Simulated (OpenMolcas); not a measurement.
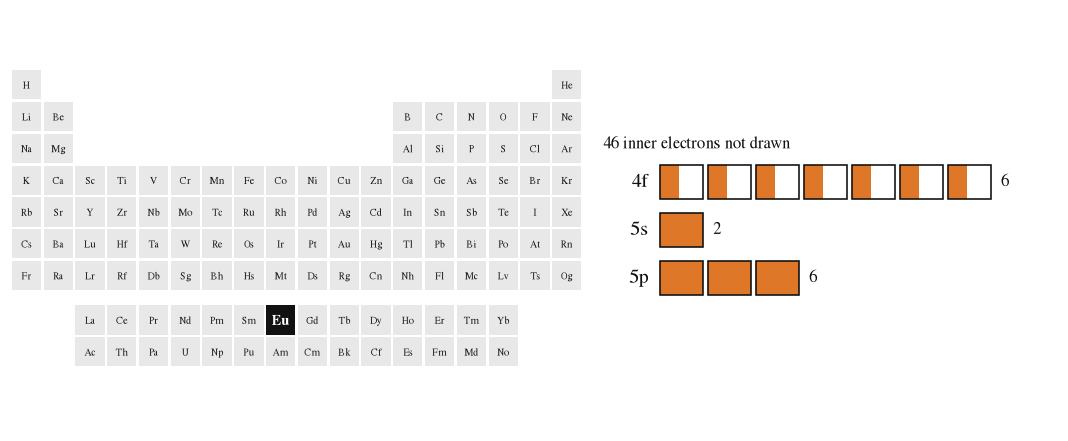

Left, the place of europium in the periodic table; right, the outer shells of the leading configuration of the lowest level: a box for each of the 2l + 1 orbitals, shaded by the share of the shell that is filled, with the electron count at the right.

**Eu³⁺: multiconfigurational calculation (part 1 of 2)**

System: Eu³⁺, among 6 point charges of −1.5 e at 2.98 Å, octahedron (Oh), whose field is part of the energies.
Method: state-averaged CASSCF, active space 6 electrons in the shell 4f, basis ANO-RCC-VTZP, DKH2 scalar Hamiltonian, spin-orbit coupling by RASSI with atomic mean-field integrals (OpenMolcas).

## Output (extracts)
```
--- SEWARD ---
Basis set label: EU.ANO-RCC...8S7P5D3F2G1H.

      Electronic valence basis set:
      ------------------
      Associated Effective Charge  63.000000 au
      Associated Actual Charge     63.000000 au
      Nuclear Model: Point charge

      Shell  nPrim  nBasis  Cartesian Spherical Contaminant
         s      25       8        X
         p      22       7        X
         d      15       5                 X
         f      11       3                 X
         g       4       2                 X
         h       2       1                 X
                  Relativistic Douglas-Kroll-Hess integrals:
                    - DKH order of Hamiltonian: 2
                    - DKH order of Properties : 0
                  Atomic mean-field integrals
--- RASSCF ---
Wave function specifications:
      -----------------------------

      Number of closed shell electrons          54
      Number of electrons in active shells       6
      Max number of holes in RAS1 space          0
      Max nr of electrons in RAS3 space          0
      Number of inactive orbitals               27
      Number of active orbitals                  7
      Number of secondary orbitals              70
      Spin quantum number                      3.0
      State symmetry                             1
Orbital specifications:
      -----------------------

      Symmetry species                           1   2
                                                ag  au
      Frozen orbitals                            0   0
      Inactive orbitals                         15  12
      Active orbitals                            0   7
      RAS1 orbitals                              0   0
      RAS2 orbitals                              0   7
      RAS3 orbitals                              0   0
      Secondary orbitals                        36  34
      Deleted orbitals                           0   0
      Number of basis functions                 51  53
      Number of CSFs                             7
      Number of root(s) required                 7
      Iter CI   SX   CI       RASSCF       Energy    max ROT     max BLB   max BLB  Level Ln srch  Step   QN
          iter iter root      energy       change     param      element    value   shift minimum  type update
 Nr of preliminary CI iterations:   1
      Total energies have been shifted. Add               -10000.00 au
        1   1   12    0  -838.16156935    0.00E+00  -8.42E-02   10  23 2 -2.95E-01*  0.00   0.00    SX    NO
        2   1   14    0  -838.25643390   -9.49E-02* -7.77E-02   15  18 1  1.78E-01*  0.23   0.00    SX    NO
        3   1   13    0  -838.28512456   -2.87E-02* -6.63E-02    8  24 2  1.35E-01*  0.00   0.00    SX    NO
        4   1   14    0  -838.29488523   -9.76E-03*  6.08E-02   15  18 1  1.17E-01*  0.18   0.00    SX    NO
        5   1   13    0  -838.30392429   -9.04E-03*  2.42E-02   15  18 1 -9.67E-02*  0.00   0.54    LS   YES
        6   1   12    0  -838.32751748   -2.36E-02*  5.30E-03    8  24 2  1.33E-02*  0.02   1.15    QN   YES
        7   1   11    0  -838.32792455   -4.07E-04*  1.99E-03   14  30 2 -8.93E-04*  0.03   0.91    QN   YES
        8   1    9    0  -838.32793208   -7.53E-06*  1.12E-03   16  22 2 -6.67E-04*  0.03   0.68    QN   YES
        9   1    8    0  -838.32793485   -2.77E-06*  2.11E-04   16  22 2  1.50E-04*  0.03   0.85    QN   YES
       10   1    8    0  -838.32793506   -2.15E-07* -5.96E-05   14  37 2 -9.48E-05   0.03   0.76    QN   YES
       11   1    5    0  -838.32793509   -3.02E-08*  3.86E-06   14  37 2  6.27E-06   0.03   0.97    QN   YES
       12   1    4    0  -838.32793509   -1.00E-10  -6.75E-07   14  37 2 -8.56E-07   0.03   0.89    QN   YES
      Convergence after 12 iterations
       13   1    4    0  -838.32793509   -1.82E-12  -6.75E-07   16  39 2 -2.28E-07   0.03   0.89    QN   YES
      Natural orbitals and occupation numbers for root  1
      sym 2:   1.000000   1.000000   1.000000   0.000000   1.000000   1.000000   1.000000
      Natural orbitals and occupation numbers for root  2
      sym 2:   1.000000   1.000000   1.000000   1.000000  -0.000000   1.000000   1.000000
      Natural orbitals and occupation numbers for root  3
      sym 2:   1.000000   1.000000   0.000000   1.000000   1.000000   1.000000   1.000000
::    RASSCF root number  1 Total energy: -10838.32826638
::    RASSCF root number  2 Total energy: -10838.32826638
::    RASSCF root number  3 Total energy: -10838.32826638
::    RASSCF root number  4 Total energy: -10838.32779833
::    RASSCF root number  5 Total energy: -10838.32779833
::    RASSCF root number  6 Total energy: -10838.32779833
::    RASSCF root number  7 Total energy: -10838.32735152
--- RASSCF ---
Wave function specifications:
      -----------------------------

      Number of closed shell electrons          54
      Number of electrons in active shells       6
      Max number of holes in RAS1 space          0
      Max nr of electrons in RAS3 space          0
      Number of inactive orbitals               27
      Number of active orbitals                  7
      Number of secondary orbitals              70
      Spin quantum number                      2.0
      State symmetry                             1
Orbital specifications:
      -----------------------

      Symmetry species                           1   2
                                                ag  au
      Frozen orbitals                            0   0
      Inactive orbitals                         15  12
      Active orbitals                            0   7
      RAS1 orbitals                              0   0
      RAS2 orbitals                              0   7
      RAS3 orbitals                              0   0
      Secondary orbitals                        36  34
      Deleted orbitals                           0   0
      Number of basis functions                 51  53
      Number of CSFs                           140
      Number of root(s) required               140
      Iter CI   SX   CI       RASSCF       Energy    max ROT     max BLB   max BLB  Level Ln srch  Step   QN
          iter iter root      energy       change     param      element    value   shift minimum  type update
 Nr of preliminary CI iterations:   1
        1   1    0    0-10838.10501689    0.00E+00   0.00E+00   14  30 2 -1.79E-02*  0.00   0.00    SX    NO
      Natural orbitals and occupation numbers for root  1
      sym 2:   0.774065   0.923565   0.886825   0.908672   0.909067   0.823624   0.774182
      Natural orbitals and occupation numbers for root  2
      sym 2:   0.911185   0.906605   0.774216   0.923771   0.774403   0.886469   0.823352
      Natural orbitals and occupation numbers for root  3
      sym 2:   0.774315   0.886725   0.823482   0.774082   0.923611   0.909017   0.908768
::    RASSCF root number  1 Total energy: -10838.21760668
::    RASSCF root number  2 Total energy: -10838.21760668
::    RASSCF root number  3 Total energy: -10838.21760668
::    RASSCF root number  4 Total energy: -10838.21748299
::    RASSCF root number  5 Total energy: -10838.21748299
::    RASSCF root number  6 Total energy: -10838.20202657
::    RASSCF root number  7 Total energy: -10838.20202657
::    RASSCF root number  8 Total energy: -10838.20202657
::    RASSCF root number  9 Total energy: -10838.20198204
::    RASSCF root number 10 Total energy: -10838.20198204
::    RASSCF root number 11 Total energy: -10838.20184910
::    RASSCF root number 12 Total energy: -10838.20184910
::    RASSCF root number 13 Total energy: -10838.20184910
::    RASSCF root number 14 Total energy: -10838.20166095
::    RASSCF root number 15 Total energy: -10838.20166095
::    RASSCF root number 16 Total energy: -10838.20166095
::    RASSCF root number 17 Total energy: -10838.20126072
::    RASSCF root number 18 Total energy: -10838.20126072
::    RASSCF root number 19 Total energy: -10838.20124030
::    RASSCF root number 20 Total energy: -10838.20124030
::    RASSCF root number 21 Total energy: -10838.20124030
::    RASSCF root number 22 Total energy: -10838.20120659
::    RASSCF root number 23 Total energy: -10838.19605686
::    RASSCF root number 24 Total energy: -10838.19597005
::    RASSCF root number 25 Total energy: -10838.19597005
::    RASSCF root number 26 Total energy: -10838.19597005
::    RASSCF root number 27 Total energy: -10838.19590678
::    RASSCF root number 28 Total energy: -10838.19590678
::    RASSCF root number 29 Total energy: -10838.19566690
::    RASSCF root number 30 Total energy: -10838.19566690
--- RASSCF ---
Wave function specifications:
      -----------------------------

      Number of closed shell electrons          54
      Number of electrons in active shells       6
      Max number of holes in RAS1 space          0
      Max nr of electrons in RAS3 space          0
      Number of inactive orbitals               27
      Number of active orbitals                  7
      Number of secondary orbitals              70
      Spin quantum number                      1.0
      State symmetry                             1
Orbital specifications:
      -----------------------

      Symmetry species                           1   2
                                                ag  au
      Frozen orbitals                            0   0
      Inactive orbitals                         15  12
      Active orbitals                            0   7
      RAS1 orbitals                              0   0
      RAS2 orbitals                              0   7
      RAS3 orbitals                              0   0
      Secondary orbitals                        36  34
      Deleted orbitals                           0   0
      Number of basis functions                 51  53
      Number of CSFs                           588
      Number of root(s) required               162
      Iter CI   SX   CI       RASSCF       Energy    max ROT     max BLB   max BLB  Level Ln srch  Step   QN
          iter iter root      energy       change     param      element    value   shift minimum  type update
 Nr of preliminary CI iterations:   1
        1   1    0    0-10838.09749434    0.00E+00   0.00E+00   14  30 2 -1.93E-02*  0.00   0.00    SX    NO
      Natural orbitals and occupation numbers for root  1
      sym 2:   0.862500   0.861142   0.852078   0.849792   0.850539   0.866535   0.857414
      Natural orbitals and occupation numbers for root  2
      sym 2:   0.860286   0.867013   0.857625   0.852435   0.850377   0.862566   0.849697
      Natural orbitals and occupation numbers for root  3
      sym 2:   0.862663   0.859424   0.867261   0.852161   0.849363   0.858181   0.850948
::    RASSCF root number  1 Total energy: -10838.12432394
::    RASSCF root number  2 Total energy: -10838.12432394
::    RASSCF root number  3 Total energy: -10838.12432394
::    RASSCF root number  4 Total energy: -10838.11893326
::    RASSCF root number  5 Total energy: -10838.11893326
::    RASSCF root number  6 Total energy: -10838.11893326
::    RASSCF root number  7 Total energy: -10838.11892697
::    RASSCF root number  8 Total energy: -10838.11892697
::    RASSCF root number  9 Total energy: -10838.11892697
::    RASSCF root number 10 Total energy: -10838.11889740
::    RASSCF root number 11 Total energy: -10838.11887758
::    RASSCF root number 12 Total energy: -10838.11887758
::    RASSCF root number 13 Total energy: -10838.11887758
::    RASSCF root number 14 Total energy: -10838.11886862
::    RASSCF root number 15 Total energy: -10838.11886862
::    RASSCF root number 16 Total energy: -10838.11885695
::    RASSCF root number 17 Total energy: -10838.11885695
::    RASSCF root number 18 Total energy: -10838.11885695
::    RASSCF root number 19 Total energy: -10838.11876281
::    RASSCF root number 20 Total energy: -10838.11876281
::    RASSCF root number 21 Total energy: -10838.11876281
::    RASSCF root number 22 Total energy: -10838.11876235
::    RASSCF root number 23 Total energy: -10838.11876235
::    RASSCF root number 24 Total energy: -10838.11876192
::    RASSCF root number 25 Total energy: -10838.11876192
::    RASSCF root number 26 Total energy: -10838.11876192
::    RASSCF root number 27 Total energy: -10838.11468204
::    RASSCF root number 28 Total energy: -10838.11466090
::    RASSCF root number 29 Total energy: -10838.11466090
::    RASSCF root number 30 Total energy: -10838.11466090
```

(Continued in part 2.) Outcome of the run: converged.

Timing: the OpenMolcas run behind this took 91 s of wall time on one thread (processor not recorded). The command was `OMP_NUM_THREADS=1 MOLCAS_MEM=2252 MOLCAS_PROJECT=a pymolcas a.inp > a.log`.
